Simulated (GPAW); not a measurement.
**Core-hole calculation of the O K edge in MnH2O2 (Cm)**

Wanted: the O K-edge spectrum of MnH2O2 (Cm), site by site, with its photon-energy scale.

Main program and level: GPAW 26.7.0; X-ray absorption from dipole matrix elements to empty bands, plane-wave PAW LDA+U.

## 1. The structure

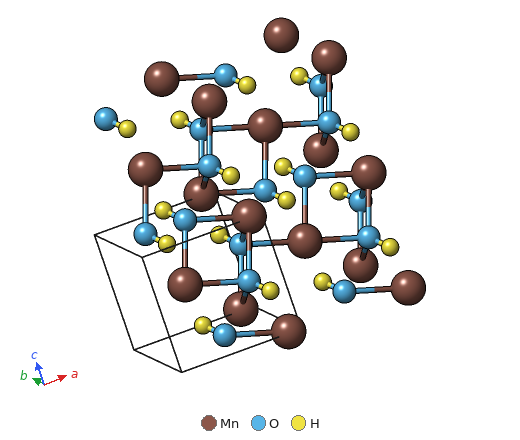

The starting structure, seen slightly off an axis (manganese brown, oxygen blue, hydrogen yellow). 2×1×2 cells are drawn. Bonds to atoms that aren't drawn are left out. Some periodic images of atoms are drawn too.

Structure file:

```cif
data_structure
_symmetry_space_group_name_H-M 'Cm'
_symmetry_Int_Tables_number 8
_cell_length_a 5.7411
_cell_length_b 3.3172
_cell_length_c 4.6265
_cell_angle_alpha 90.000
_cell_angle_beta 90.107
_cell_angle_gamma 90.000
_cell_volume 88.11
loop_
_atom_site_label
_atom_site_type_symbol
_atom_site_symmetry_multiplicity
_atom_site_Wyckoff_symbol
_atom_site_fract_x
_atom_site_fract_y
_atom_site_fract_z
_atom_site_occupancy
Mn1 Mn 2 a 0.91290 0.00000 0.02226 1
O1 O 2 a 0.24541 0.00000 0.79023 1
O2 O 2 a 0.57926 0.00000 0.25387 1
H1 H 2 a 0.24434 0.00000 0.58113 1
H2 H 2 a 0.57869 0.00000 0.46290 1
```

## 2. The field without a hole

The ground state comes first: it tells whether the system has a gap, which decides how the excited electron is treated.

Contents of scf.py:

```python
import numpy as np
from ase import Atoms
from ase.parallel import parprint, paropen
from gpaw import GPAW, PW, FermiDirac, Mixer, MixerDif, setup_paths
from gpaw.test import gen
setup_paths.insert(0, '.')
gen('O', name='nch1s', xcname='LDA', corehole=(1, 0, 0), write_xml=True)
from gpaw.mpi import world
world.barrier()

atoms = Atoms('Mn2O4H4',
    cell=[[5.7411129, 0, 0],
     [2.86188886, 1.65858663, 4.62648823],
     [2.86188886, -1.65858663, 4.62648823]],
    scaled_positions=[[0.90176919, 0.01112863, 0.01112863],
     [0.40176919, 0.51112863, 0.51112863],
     [0.85028912, 0.39511698, 0.39511698],
     [0.35028911, 0.89511699, 0.89511699],
     [0.45232279, 0.12693594, 0.12693594],
     [0.95232279, 0.62693595, 0.62693595],
     [0.95377122, 0.29056627, 0.29056627],
     [0.45377122, 0.79056627, 0.79056627],
     [0.3472355, 0.23145017, 0.23145017],
     [0.8472355, 0.73145017, 0.73145017]],
    magmoms=[4.0, -4.0, 0.0, 0.0, 0.0, 0.0, 0.0, 0.0, 0.0, 0.0],
    pbc=True)
atoms.calc = calc = GPAW(legacy_gpaw=True, mode=PW(500), xc='LDA', setups={'Mn': ':d,3.9', 2: 'nch1s'},
    kpts={'size': (3, 5, 5), 'gamma': True}, occupations=FermiDirac(0.05),
    charge=0, mixer=MixerDif(0.05, 8, 50), maxiter=150,
    convergence={'density': 0.0001}, txt='scf.txt')
energy = atoms.get_potential_energy() + calc.get_reference_energy()
ef = calc.get_fermi_level()
out = dict(energy=energy, fermi=ef, forces=atoms.get_forces().tolist(), magmoms=atoms.get_magnetic_moments().tolist())
parprint(f'all-electron energy {energy:.4f} eV, Fermi level {ef:.4f} eV')
ev = np.array([[calc.get_eigenvalues(k, s) for k in range(len(calc.get_ibz_k_points()))] for s in range(calc.get_number_of_spins())])
out['homo'], out['lumo'], out['counts'] = ev[ev < ef].max(), ev[ev > ef].min(), sorted(set((ev < ef).sum((0, 2)).tolist()))
out['filled'] = (ev[:, 0] < ef).sum(1).tolist()
import json
with paropen('out.json', 'w') as f:
    json.dump(out, f)
```

Launch:

```
> OMP_NUM_THREADS=1 mpirun -n 4 gpaw python scf.py
```

Numbers of over 12 decimals in the logs are rounded to 6 here.

The program printed:

```text
Input parameters:
  convergence: {density: 0.0001}
  kpts: {gamma: True,
         size: (3, 5, 5)}
  maxiter: 150
  mixer: {backend: pulay,
          beta: 0.05,
          method: difference,
          nmaxold: 8,
          weight: 50}
  mode: {ecut: 500.0,
         name: pw}
  occupations: {fixmagmom: False,
                name: fermi-dirac,
                width: 0.05}
  setups: {2: nch1s,
           Mn: :d,3.9}

Initialize ...

[... PAW data sets ...]

Reference energy: -71071.092055  # eV

Spin-polarized calculation.
Initial magnetic moment: 0.000000

[... convergence settings ...]
Symmetries present (total): 2
  [... symmetry matrices ...]

75 k-points: 3 x 5 x 5 Monkhorst-Pack grid
24 k-points in the irreducible part of the Brillouin zone
       k-points in crystal coordinates                weights
   0:     0.00000000    0.00000000    0.00000000          1/75
   1:     0.00000000    0.20000000   -0.20000000          2/75
   2:     0.00000000    0.20000000    0.00000000          4/75
   3:     0.00000000    0.20000000    0.20000000          2/75
   4:     0.00000000    0.40000000   -0.40000000          2/75
   5:     0.00000000    0.40000000   -0.20000000          4/75
   6:     0.00000000    0.40000000    0.00000000          4/75
   7:     0.00000000    0.40000000    0.20000000          4/75
   8:     0.00000000    0.40000000    0.40000000          2/75
   9:     0.33333333   -0.40000000   -0.40000000          2/75
          ...
  23:     0.33333333    0.40000000    0.40000000          2/75

Wave functions: Plane wave expansion
  Cutoff energy: 500.000 eV
  Number of coefficients (min, max): 2211, 2251
  Pulay-stress correction: 0.000000 eV/Ang^3 (de/decut=0.000000)
  Using FFTW library
  Wavefunction extrapolation:
    Improved wavefunction reuse through dual PAW basis

Occupation numbers: Fermi-Dirac:
  width: 0.0500  # eV

Eigensolver
   Davidson(niter=2)

Densities:
  Coarse grid: 30*30*30 grid
  Fine grid: 60*60*60 grid
  Total Charge: 0.000000

Density mixing:
  Method: difference
  Backend: pulay
  Linear mixing parameter: 0.05
  old densities: 8
  Width of damping distribution: 1.1
  Damping of long wavelength oscillations: 50

[... Hamiltonian set-up ...]
Number of atoms: 10
Number of atomic orbitals: 46
Number of bands in calculation: 39
Number of valence electrons: 58
Bands to converge: occupied

... initialized

Initializing position-dependent things.

Density initialized from atomic densities
Creating initial wave functions:
  39 bands from LCAO basis set

                O

                H    H

                     O
            Mn
                O
                H
       H
       O

            Mn

Atomic positions and initial magnetic moments

Positions:
   0 Mn     5.240857   -0.000000    0.102973    ( 0.0000,  0.0000,  4.0000)
   1 Mn     5.232189   -0.000000    4.729461    ( 0.0000,  0.0000, -4.0000)
   2 O      7.143168    0.000000    3.656008    ( 0.0000,  0.0000,  0.0000)
   3 O      7.134500    0.000000    8.282496    ( 0.0000,  0.0000,  0.0000)
   4 O      3.323389   -0.000000    1.174535    ( 0.0000,  0.0000,  0.0000)
   5 O      9.055835   -0.000000    5.801024    ( 0.0000,  0.0000,  0.0000)
   6 H      7.138845    0.000000    2.688603    ( 0.0000,  0.0000,  0.0000)
   7 H      7.130177   -0.000000    7.315091    ( 0.0000,  0.0000,  0.0000)
   8 H      3.318288   -0.000000    2.141603    ( 0.0000,  0.0000,  0.0000)
   9 H      9.050733    0.000000    6.768091    ( 0.0000,  0.0000,  0.0000)

Unit cell:
           periodic     x           y           z      points  spacing
  1. axis:    yes    5.741113    0.000000    0.000000    30     0.1627
  2. axis:    yes    2.861889    1.658587    4.626488    30     0.1041
  3. axis:    yes    2.861889   -1.658587    4.626488    30     0.1041

  Lengths:   5.741113   5.687329   5.687329
  Angles:   33.910942  59.787772  59.787772

Effective grid spacing dv^(1/3) = 0.1483

iter:   1   -71.280074                   -0.0000
iter:   2   -70.979661   -0.60  -0.97    +0.0000
iter:   3   -67.198018   -0.69  -1.01    +0.0000
iter:   4   -67.151927   -1.79  -1.38    +0.0000
iter:   5   -67.279763   -1.49  -1.44    +0.0000
iter:   6   -67.091172   -1.22  -1.82    +0.0000
iter:   7   -67.011495   -2.67  -1.96    +0.0000
iter:   8   -66.990796   -2.81  -2.20    +0.0000
iter:   9   -66.998313c  -3.58  -2.82    +0.0000
iter:  10   -66.989586c  -3.75  -2.44    +0.0000
iter:  11   -66.989181c  -4.13  -3.11    +0.0000
iter:  12   -66.989121c  -5.30  -3.36    +0.0000
iter:  13   -66.989096c  -5.54  -3.74    +0.0000
iter:  14   -66.989105c  -7.12  -4.02c   +0.0000
iter:  15   -66.989125c  -6.74  -4.01c   +0.0000
iter:  16   -66.989125c  -6.12  -4.26c   +0.0000
iter:  17   -66.989123c  -7.38  -4.69c   +0.0000
iter:  18   -66.989124c  -7.90c -4.99c   +0.0000

Converged after 18 iterations.

Dipole moment: (15.776255, -0.000000, 1.038646) |e|*Ang

Total magnetic moment: (0.000000, 0.000000, 0.000000)
Local magnetic moments:
   0 Mn ( 0.000000,  0.000000,  4.501525)
   1 Mn ( 0.000000,  0.000000, -4.501525)
   2 O  ( 0.000000,  0.000000,  0.018087)
   3 O  ( 0.000000,  0.000000, -0.018087)
   4 O  ( 0.000000,  0.000000, -0.018427)
   5 O  ( 0.000000,  0.000000,  0.018427)
   6 H  ( 0.000000,  0.000000,  0.001172)
   7 H  ( 0.000000,  0.000000, -0.001172)
   8 H  ( 0.000000,  0.000000, -0.001200)
   9 H  ( 0.000000,  0.000000,  0.001200)

Energy contributions relative to reference atoms: (reference = -71071.092055)

Kinetic:        +80.816625
Potential:      -73.105599
External:        +0.000000
XC:             -74.873795
Entropy (-ST):   -0.000000
Local:           +0.173645
SIC:             +0.000000
--------------------------
Free energy:    -66.989124
Extrapolated:   -66.989124

Spin contamination: 4.858477 electrons
Showing only first 2 kpts
                      Up                     Down
 Kpt  Band  Eigenvalues  Occupancy  Eigenvalues  Occupancy
  0    27      2.74073    1.00000      2.74073    1.00000
  0    28      3.03289    1.00000      3.03289    1.00000
  0    29      5.06254    0.00000      5.06254    0.00000
  0    30      7.84409    0.00000      7.84409    0.00000

  1    27      2.63228    1.00000      2.63228    1.00000
  1    28      2.71472    1.00000      2.71472    1.00000
  1    29      7.87511    0.00000      7.87511    0.00000
  1    30      8.04667    0.00000      8.04667    0.00000

Fermi level: 4.22511

Gap: 1.757 eV
Transition (v -> c):
  (s=1, k=23, n=28, [0.33, 0.40, 0.40]) -> (s=1, k=0, n=29, [0.00, 0.00, 0.00])
Direct/indirect transitions are different
Direct gap: 2.030 eV
Transition at: (s=1, k=0, n=28, [0.00, 0.00, 0.00])

Forces in eV/Ang:
  0 Mn   -0.02075    0.00000   -0.01004
  1 Mn   -0.02075    0.00000   -0.01004
  2 O     0.01857    0.00000    0.76537
  3 O     0.01857    0.00000    0.76537
  4 O     0.00316    0.00000   -0.77594
  5 O     0.00316    0.00000   -0.77595
  6 H     0.00647    0.00000   -0.79537
  7 H     0.00647    0.00000   -0.79537
  8 H    -0.00742    0.00000    0.81548
  9 H    -0.00742    0.00000    0.81549
Scalar-relativistic atomic LDA calculation for O (Oxygen, Z=8)
Core hole in 1s state (1s occupation: 2.0)
300 radial gridpoints.
|------------------------------------------------|
|------------------------------------------------|
[... the atom generator's iteration count ...]

Energy contributions:
-------------------------
Kinetic:      +74.266897
XC:            -7.772280
Potential:   -141.018865
-------------------------
Total:        -74.524248

state      eigenvalue         ekin         rmax
-----------------------------------------------
1s^2.0 :   -18.772897    28.821965        0.130
2s^2.0 :    -0.872866     3.204810        0.874
2p^4.0 :    -0.337925     2.553337        0.813
-----------------------------------------------
(units: Bohr and Hartree)

Generating PAW setup
Kinetic energy of the core from tauc = 57.689706
Cutoffs:
rc(s)=1.300
rc(p)=1.130
rc(d)=1.170
rc(vbar)=1.300
rc(comp)=1.260
rc(nct)=1.300

Kinetic energy of the core states: 57.643930
Charge: 0.0
Core electrons: 2.0
Valence electrons: 6.0
Pseudo-core charge: 0.000776
Shape function alpha=6.299
Pseudo-electron charge 5.666261
state    eigenvalue         norm
--------------------------------
2s(2) :    -0.872866     1.079797
*s    :     0.127134
2p(4) :    -0.337925     0.876472
*p    :     0.662075
*d    :     0.000000
--------------------------------

Diagonalizing with gridspacing h=0.050

state   all-electron     PAW
-------------------------------
2s:      -0.872866    -0.873954
2p:      -0.337925    -0.341740
*d:                    0.050276
*f:                    0.077289
-------------------------------
all-electron energy -71138.0812 eV, Fermi level 4.2251 eV
```

Wall time 38 s (4 MPI ranks of Arm Neoverse V2, shared host); peak memory 0.34 GiB; 2.5 min of CPU time.

The mesh shows a gap of 1.76 eV, so the hole is first treated in a charged cell, without the excited electron.

Site moments (μB): 4.50, -4.50, 0.02, -0.02, -0.02, 0.02, 0.00, 0.00, 0.00, 0.00.

## 3. Spectrum without a core hole, O atom 3

This cheap baseline ignores the attraction of the hole: it shows the absorber's empty states as they are in the ground state. The data set with a hole of occupation 0 only carries the core orbital.

The absorber has 1 H at 0.97 Å and 3 Mn at 2.19 Å (distorted tetrahedral, site symmetry m).

Contents of xas.py:

```python
import numpy as np
from ase import Atoms
from ase.parallel import parprint, paropen
from gpaw import GPAW, PW, FermiDirac, Mixer, MixerDif, setup_paths
from gpaw.test import gen
setup_paths.insert(0, '.')
gen('O', name='nch1s', xcname='LDA', corehole=(1, 0, 0), write_xml=True)
from gpaw.mpi import world
world.barrier()

atoms = Atoms('Mn2O4H4',
    cell=[[5.7411129, 0, 0],
     [2.86188886, 1.65858663, 4.62648823],
     [2.86188886, -1.65858663, 4.62648823]],
    scaled_positions=[[0.90176919, 0.01112863, 0.01112863],
     [0.40176919, 0.51112863, 0.51112863],
     [0.85028912, 0.39511698, 0.39511698],
     [0.35028911, 0.89511699, 0.89511699],
     [0.45232279, 0.12693594, 0.12693594],
     [0.95232279, 0.62693595, 0.62693595],
     [0.95377122, 0.29056627, 0.29056627],
     [0.45377122, 0.79056627, 0.79056627],
     [0.3472355, 0.23145017, 0.23145017],
     [0.8472355, 0.73145017, 0.73145017]],
    magmoms=[4.0, -4.0, 0.0, 0.0, 0.0, 0.0, 0.0, 0.0, 0.0, 0.0],
    pbc=True)
atoms.calc = calc = GPAW(legacy_gpaw=True, mode=PW(500), xc='LDA', setups={'Mn': ':d,3.9', 2: 'nch1s'},
    kpts={'size': (3, 5, 5), 'gamma': True}, occupations=FermiDirac(0.02),
    charge=0, mixer=MixerDif(0.05, 8, 50), maxiter=150,
    convergence={'density': 0.0001}, txt='scf.txt')
energy = atoms.get_potential_energy() + calc.get_reference_energy()
ef = calc.get_fermi_level()
out = dict(energy=energy, fermi=ef, forces=atoms.get_forces().tolist(), magmoms=atoms.get_magnetic_moments().tolist())
parprint(f'all-electron energy {energy:.4f} eV, Fermi level {ef:.4f} eV')
ev = np.array([[calc.get_eigenvalues(k, s) for k in range(len(calc.get_ibz_k_points()))] for s in range(calc.get_number_of_spins())])
out['homo'], out['lumo'], out['counts'] = ev[ev < ef].max(), ev[ev > ef].min(), sorted(set((ev < ef).sum((0, 2)).tolist()))
out['filled'] = (ev[:, 0] < ef).sum(1).tolist()

from ase.units import Ha
from gpaw.xas import dipole_matrix_elements
nb = int(calc.get_number_of_electrons() / 2) + 66
top, nb = nb, nb + 8 + nb // 12
nscf = calc.fixed_density(kpts={'size': (3, 5, 5), 'gamma': True}, nbands=nb,
    convergence={'bands': top, 'eigenstates': 1e-5}, maxiter=60, txt='nscf.txt')
cell = atoms.cell.array
ops = [cell.T @ U.T @ np.linalg.inv(cell.T) for U in nscf.wfs.kd.symmetry.op_scc]
filled = [29, 29]  # bands filled in the ground state, by spin
E = np.arange(-25, 34, 0.1)
fwhm = np.interp(E, [4, 25], [0.9, 3.5])
Y, X, zero, highest = 0, 0, 1e9, 1e9
for spin in range(nscf.get_number_of_spins()):
    wfs = nscf.wfs
    A = dipole_matrix_elements(wfs.setups[2])
    eps = np.zeros((wfs.kd.nibzkpts, nb))
    d = np.zeros((3, A.shape[1], wfs.kd.nibzkpts, nb), complex)
    for kpt in wfs.kpt_u:
        if kpt.s == spin and 2 in kpt.P_ani:
            eps[kpt.k] = kpt.eps_n * Ha
            d[:, :, kpt.k] = (kpt.weight * wfs.nspins / 2) ** 0.5 * np.inner(A, kpt.P_ani[2])
    world.sum(eps)
    world.sum(d)
    T = np.einsum('amkn,bmkn->abkn', d, d.conj()).real
    T = sum(np.einsum('ai,ijkn,bj->abkn', R, T, R) for R in ops) / len(ops)
    empty = np.ones_like(eps, bool) & (np.arange(nb) >= filled[spin])
    zero, highest = min(zero, eps[empty].min()), min(highest, eps[:, top - 1].min())
    lines = [(eps, T, empty)] if spin == 0 else lines + [(eps, T, empty)]
for eps, T, empty in lines:
    f = np.einsum('aakn->akn', T).reshape(3, -1)
    x = eps.ravel() - zero
    w = np.interp(x, E, fwhm) / 2.35482
    g = np.exp(-0.5 * ((E[:, None] - x) / w) ** 2) / (w * (2 * np.pi) ** 0.5)
    Y = Y + (f * empty.ravel()) @ g.T
    X = X + (f * ~empty.ravel()) @ g.T
out.update(E=E.round(2).tolist(), xas=Y.tolist(), xes=X.tolist(), zero=zero, valid=highest - zero, nk=len(eps), nb=nb)
for i in range(0, len(E), 10):
    parprint(f'{E[i]:7.2f}', *(f'{v:10.3e}' for v in Y[:, i]))
import json
with paropen('out.json', 'w') as f:
    json.dump(out, f)
```

Launch:

```
> OMP_NUM_THREADS=1 mpirun -n 4 gpaw python xas.py
```

The program printed:

```text
Input parameters:
  convergence: {density: 0.0001}
  kpts: {gamma: True,
         size: (3, 5, 5)}
  maxiter: 150
  mixer: {backend: pulay,
          beta: 0.05,
          method: difference,
          nmaxold: 8,
          weight: 50}
  mode: {ecut: 500.0,
         name: pw}
  occupations: {fixmagmom: False,
                name: fermi-dirac,
                width: 0.02}
  setups: {2: nch1s,
           Mn: :d,3.9}

[...]
2s:      -0.872866    -0.873954
2p:      -0.337925    -0.341740
*d:                    0.050276
*f:                    0.077289
-------------------------------
all-electron energy -71138.0812 eV, Fermi level 4.2922 eV
 -25.00 4.691e-252 1.238e-251 3.286e-252
 -24.00 2.646e-242 6.919e-242 1.805e-242
 -23.00 9.532e-233 2.461e-232 6.317e-233
 -22.00 2.195e-223 5.572e-223 1.408e-223
[...]
32.00  1.141e-04  1.192e-04  1.423e-04
  33.00  1.184e-04  1.233e-04  1.618e-04
[key lines of the parts left out:]
Converged after 18 iterations.
Dipole moment: (15.776255, -0.000000, 1.038646) |e|*Ang
Free energy:    -66.989124
Fermi level: 4.29218
```

Elapsed: 87 s, on 4 MPI ranks; peak memory 0.47 GiB.

The O K spectrum, O atom 3, no core hole (energy from the lowest empty level; intensity scaled to a mean of 1 over the first 20 eV; polarised curves are means over the symmetry-equivalent atoms):

| E (eV) | isotropic | ε ∥ x | ε ∥ y | ε ∥ z |
| --- | --- | --- | --- | --- |
| -2.0 | 0.00 | 0.00 | 0.00 | 0.00 |
| -0.5 | 0.00 | 0.00 | 0.00 | 0.00 |
| 1.0 | 0.12 | 0.12 | 0.12 | 0.12 |
| 2.5 | 0.66 | 0.72 | 0.61 | 0.63 |
| 4.0 | 0.97 | 0.94 | 1.05 | 0.91 |
| 5.5 | 1.65 | 1.61 | 1.62 | 1.71 |
| 7.0 | 2.31 | 2.01 | 1.97 | 2.95 |
| 8.5 | 1.67 | 1.26 | 1.33 | 2.42 |
| 10.0 | 1.35 | 0.97 | 0.92 | 2.16 |
| 11.5 | 0.90 | 0.75 | 0.75 | 1.21 |
| 13.0 | 0.81 | 1.05 | 1.03 | 0.36 |
| 14.5 | 0.63 | 0.79 | 0.80 | 0.29 |
| 16.0 | 0.45 | 0.42 | 0.42 | 0.50 |
| 17.5 | 0.60 | 0.46 | 0.46 | 0.87 |
| 19.0 | 0.79 | 0.48 | 0.49 | 1.40 |
| 20.5 | 0.98 | 0.64 | 0.64 | 1.66 |
| 22.0 | 1.03 | 0.86 | 0.85 | 1.39 |
| 23.5 | 0.94 | 1.01 | 1.01 | 0.79 |
| 25.0 | 0.88 | 1.06 | 1.08 | 0.50 |
| 26.5 | 0.88 | 1.05 | 1.04 | 0.54 |
| 28.0 | 0.80 | 0.90 | 0.88 | 0.62 |
| 29.5 | 0.67 | 0.70 | 0.68 | 0.62 |
| 31.0 | 0.67 | 0.64 | 0.65 | 0.70 |

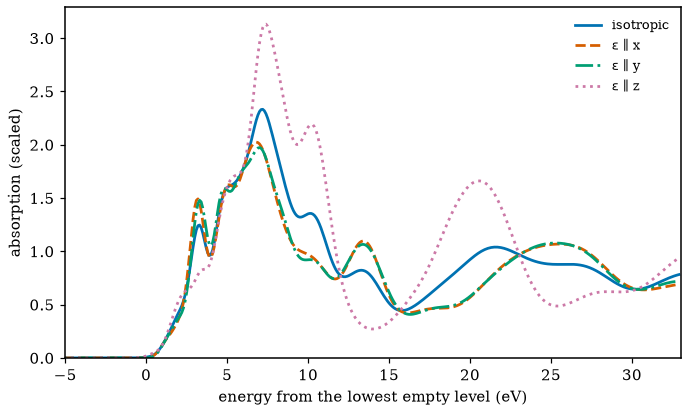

The O K edge, O atom 3, no core hole: main maxima at 3.3, 7.2 and 10.1 eV.

Main maxima below 24 eV (height): 3.3 eV (1.25), 7.2 eV (2.33), 10.1 eV (1.36), 13.3 eV (0.82) and 21.6 eV (1.04). A K edge sees empty p states; the first features are O p mixed into the empty d states of the Mn neighbours, and the broad ones above probably into the cations' higher empty bands.

The same matrix elements for filled bands give the O K emission of O atom 3 (ground-state approximation; energy from the lowest empty level, largest value 1):

| E (eV) | emission |
| --- | --- |
| -24.0 | 0.00 |
| -22.5 | 0.00 |
| -21.0 | 0.03 |
| -19.5 | 0.00 |
| -18.0 | 0.00 |
| -16.5 | 0.00 |
| -15.0 | 0.00 |
| -13.5 | 0.00 |
| -12.0 | 0.00 |
| -10.5 | 0.03 |
| -9.0 | 0.58 |
| -7.5 | 0.14 |
| -6.0 | 0.79 |
| -4.5 | 0.69 |
| -3.0 | 0.14 |
| -1.5 | 0.08 |
| 0.0 | 0.00 |
| 1.5 | 0.00 |
| 3.0 | 0.00 |

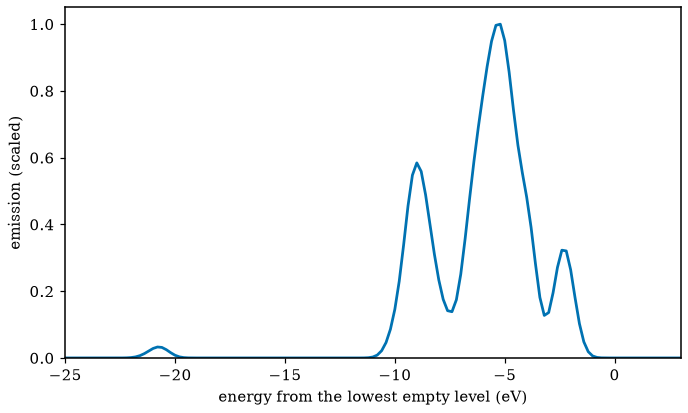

X-ray emission from the filled bands.

Emission maxima: -9.0 eV (0.58), -5.2 eV (1.00) and -2.4 eV (0.32).

(Continued in part 2 of 4.)

[Banner, clock and machine lines of the logs are left out without a mark of their own.]

[Logs are printed without paths, hosts, clocks, repeated set-up lines and the standing remarks that a program may print on its own settings, such as how far it seeks lower states.]

[Hosts, paths, dates, database ids (printed as entryN), source tags and the programs' standing remarks are cut or masked in the printed files.]

[Lists of maxima count a maximum above −3 eV only where it reaches 4 % of the highest in the window and stands out from its surroundings by 2 % of it (1.5 % where it reaches 55 %); shoulders and weaker maxima are passed over, and of the rest the first, up to two pre-edge ones and the few strongest are named.]
